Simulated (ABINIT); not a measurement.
# Beyond one shot: AgBr (Fm-3m), part 3 of 3

How far does self-consistency move the gap of AgBr (Fm-3m)?

ABINIT 10.8.3; LDA and many-body steps on it, plane waves. Known limits of the many-body steps: not at the basis limit; d shell near the gap, gap tends to lie low; no spin-orbit coupling; coarse k mesh.

So far. Step 10 (evGW, cycle 1): Against G0W0 in ABINIT (4×4×4 mesh, 70 bands, screening to 130.6 eV, Godby-Needs plasmon pole), the gap moves by +0.504 eV. Step 13 (evGW, cycle 2): Against the cycle before, the gap moves by +0.052 eV.

The database entry behind the starting cell differs from later determinations by our own check (about 0.6 % short of the room-temperature cell), so it need not match the best structure at ambient conditions.

## (15) Screening, 4×4×4 mesh, 70 bands, screening to 130.6 eV

This step: RPA screening on LDA from quasiparticle energies, plane waves, norm-conserving pseudopotentials.

run.abi reads:

```
acell 3*1.0 Angstrom
rprim 
  -0.000000000000 2.870150000000 2.870150000000
  2.870150000000 0.000000000000 2.870150000000
  2.870150000000 2.870150000000 0.000000000000
ntypat 2
znucl 47 35
natom 2
typat 1 2
xred 
  0.000000000000 0.000000000000 0.000000000000
  0.500000000000 0.500000000000 0.500000000000
pp_dirpath "pseudos"
pseudos "Ag.upf, Br.upf"
ecut 39
ngkpt 4 4 4
nshiftk 1
shiftk 0 0 0
kptopt 1
chksymbreak 0
istwfk *1
occopt 1
irdwfk 1
optdriver 3
nband 70
ecuteps 4.8
inclvkb 2
awtr 1
symchi 1
irdqps 1
gwcalctyp 10
nqptdm 7
qptdm 
  0.2500000000 0.0000000000 0.0000000000
  0.5000000000 0.0000000000 0.0000000000
  0.2500000000 0.2500000000 0.0000000000
  0.5000000000 0.2500000000 0.0000000000
  -0.2500000000 0.2500000000 0.0000000000
  0.5000000000 0.5000000000 0.0000000000
  -0.2500000000 0.5000000000 0.2500000000
indata_prefix "in"
outdata_prefix "out"
tmpdata_prefix "tmp"
```

mrgscr.stdin reads:

```
2
merged
q0_SCR
out_SCR
1
```

Launch:

```console
$ OMP_NUM_THREADS=1 mpirun -n 8 abinit run.abi > log; mrgscr < mrgscr.stdin
```

Numbers of over 12 decimals in the logs are rounded to 6 here.

What it wrote:

```text
.Version 10.8.3 of ABINIT. v10.8.2 released Aug 2026.

 Symmetries : space group Fm -3 m (#225); Bravais cF (face-center cubic)
[... echo of the input left out ...]
== DATASET  1 ==================================================================
-   mpi_nproc: 8, omp_nthreads: 1 (-1 if OMP is not activated)

--- !DatasetInfo
iteration_state: {dtset: 1, }
dimensions: {natom: 2, nkpt: 8, mband: 70, nsppol: 1, nspinor: 1, nspden: 1, mpw: 3727, }
cutoff_energies: {ecut:  39.0, pawecutdg:  -1.0, }
[...]
q-point number  1        q = ( 0.250000, 0.000000, 0.000000) [r.l.u.]
--------------------------------------------------------------------------------
[... chi0 elements left out ...]
  Average fulfillment of the sum rule on Im[epsilon] for q-point    2 :     76.55  [%]

--------------------------------------------------------------------------------
  q-point number  2        q = ( 0.500000, 0.000000, 0.000000) [r.l.u.]
--------------------------------------------------------------------------------
[... chi0 elements left out ...]
  Average fulfillment of the sum rule on Im[epsilon] for q-point    3 :     67.54  [%]

 [... 5 further q-points ...]
```

The job ended after 11 s (8 MPI ranks of Arm Neoverse V1, shared host; peak memory 1.2 GiB).

Numbers from this step:

* plasma frequency: 27.53 eV
* plane waves in the screening matrix: 169

This screening reads the quasiparticle levels of the cycle before.

## (16) evGW, cycle 3

This step: evGW on LDA, plane waves, norm-conserving pseudopotentials.

run.abi, as its differences from that of step 15:

```diff
@@ -23,12 +23,10 @@
 irdwfk 1
-optdriver 3
+optdriver 4
 nband 70
-ecuteps 4.8
-inclvkb 2
-awtr 1
-symchi 1
-irdqps 1
 gwcalctyp 10
-nqptdm 7
-qptdm 
+ecutsigx 39
+symsigma 1
+nkptgw 8
+kptgw 
+  0.0000000000 0.0000000000 0.0000000000
   0.2500000000 0.0000000000 0.0000000000
@@ -40,2 +38,15 @@
   -0.2500000000 0.5000000000 0.2500000000
+bdgw 
+  6 21
+  6 21
+  6 21
+  6 21
+  6 21
+  6 21
+  6 21
+  6 21
+ecuteps 4.8
+irdscr 1
+ppmodel 1
+irdqps 1
 indata_prefix "in"
```

Launch:

```console
$ OMP_NUM_THREADS=1 mpirun -n 8 abinit run.abi > log
```

What it wrote:

```text
.Version 10.8.3 of ABINIT. v10.8.2 released Aug 2026.

 Symmetries : space group Fm -3 m (#225); Bravais cF (face-center cubic)
[... echo of the input left out ...]
== DATASET  1 ==================================================================
-   mpi_nproc: 8, omp_nthreads: 1 (-1 if OMP is not activated)

--- !DatasetInfo
iteration_state: {dtset: 1, }
dimensions: {natom: 2, nkpt: 8, mband: 70, nsppol: 1, nspinor: 1, nspden: 1, mpw: 3727, }
cutoff_energies: {ecut:  39.0, pawecutdg:  -1.0, }
[...]
.  kptgw no:  3; Maximum DeltaE = (   0.004  -0.000) for band index: 16
[...]
.  kptgw no:  7; Maximum DeltaE = (   0.004  -0.002) for band index: 16
.  kptgw no:  8; Maximum DeltaE = (   0.008   0.001) for band index:  5

== END DATASET(S) ==============================================================
================================================================================

 -outvars: echo values of variables after computation  --------
           etotal      0.0000000000E+00
            nband          70
             nkpt           8
          spgroup         225
 [... the other variables as echoed above ...]

 Calculation completed.
```

The job ended after 48 s (8 MPI ranks; peak memory 2.9 GiB).

This step gave:

```yaml
quasiparticle_gap_on_the_mesh: 2.211 eV
gap_of_the_density_functional_on_the_mesh: 0.3742 eV
k_of_the_valence_top: 0.5, 0, 0
k_of_the_conduction_bottom: 0, 0, 0
least_direct_quasiparticle_gap_on_the_computed_points: 4.239 eV
```

Against the cycle before, the gap moves by +0.007 eV.

## (17) The runs together

Times are wall times on 8 MPI ranks of Arm Neoverse V1, shared host, good to a factor of about two. A run's time includes the screening step that it read.

```
           run   mesh  bands  screening cutoff (eV)  DFT gap (eV)  gap on the mesh (eV)  direct (eV)  ε∞ used  time
          G0W0  4×4×4     70                  130.6         0.374                 1.648        3.687     7.75  18 s
evGW0, cycle 1  4×4×4     70                  130.6         0.374                 1.943        4.010     7.75  62 s
evGW0, cycle 2  4×4×4     70                  130.6         0.374                 1.837        3.865     7.75  63 s
evGW0, cycle 3  4×4×4     70                  130.6         0.374                 1.843        3.878     7.75  63 s
 evGW, cycle 1  4×4×4     70                  130.6         0.374                 2.152        4.185     6.04  64 s
 evGW, cycle 2  4×4×4     70                  130.6         0.374                 2.204        4.232     5.79  66 s
 evGW, cycle 3  4×4×4     70                  130.6         0.374                 2.211        4.239     5.75  63 s
```

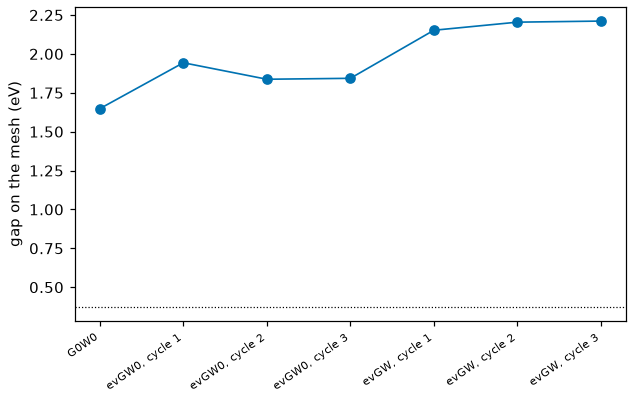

The gap through the cycles; the dotted line is the starting gap.

## (18) Outcome

```yaml
g0w0: 1.648 eV
evgw0_cycle_1: 1.943 eV
evgw0_cycle_2: 1.837 eV
evgw0_cycle_3: 1.843 eV
evgw_cycle_1: 2.152 eV
evgw_cycle_2: 2.204 eV
evgw_cycle_3: 2.211 eV
known_limits: not at the basis limit; d shell near the gap, gap tends to lie low; no spin-orbit coupling; coarse k mesh
```

Only the bands that the input lists are updated; the others, empty or deep, keep the functional's energies or take a rigid shift. The evGW loop starts from the last levels of evGW0, so its cycles and time come on top of those. evGW0 ends at 1.84 eV, +0.20 eV from G0W0, after 3 cycles that took 2.4 min beside the first screening; the last moved the gap by 0.006 eV. evGW ends at 2.21 eV, +0.56 eV from G0W0, after 3 cycles that took 3.2 min beside the first screening; the last moved the gap by 0.007 eV. The first cycle of evGW0 takes the full correction, without the factor Z, so it overshoots the one-shot value. Bands and cutoff are finite, so the gap is not at the basis limit. The miss can reach some tenths of an eV and take either sign; the mesh is an error of its own. The 4×4×4 mesh is coarse for this cell, which bears on the long-range parts of exchange and screening. In the updated screening the q = 0 part is built from Kohn-Sham bands under a rigid shift, the other q from the quasiparticle levels. A d shell, filled or nearly so, lies near the gap. One-shot GW converges very slowly in bands there, not always from below, and on a semilocal start the gap tends to come out low; starts rich in exact exchange can overshoot instead. The many-body steps are scalar-relativistic: spin-orbit coupling is not in them.

[Paths, hosts, dates, memory and timing lines, banners, echoed tables and standing remarks are left out of the program output.]

[Logs are printed without paths, hosts, clocks, repeated set-up lines and the standing remarks that a program may print on its own settings, such as how far it seeks lower states.]

[Runs of the session that timed out or met a known fault of the program may be left out.]

[Hosts, paths, dates, database ids (printed as entryN), source tags and the programs' standing remarks are cut or masked in the printed files.]

[G0W0 gaps are taken among the corrected bands and points alone; a level outside them can change the order at an edge.]

[Where the unnamed code stands beside ABINIT at settings called matched, ABINIT's density can come from a denser mesh and the files from another edition; pairs whose starting gaps differed by over 0.03 eV were left out, so agreement reads better than it is.]
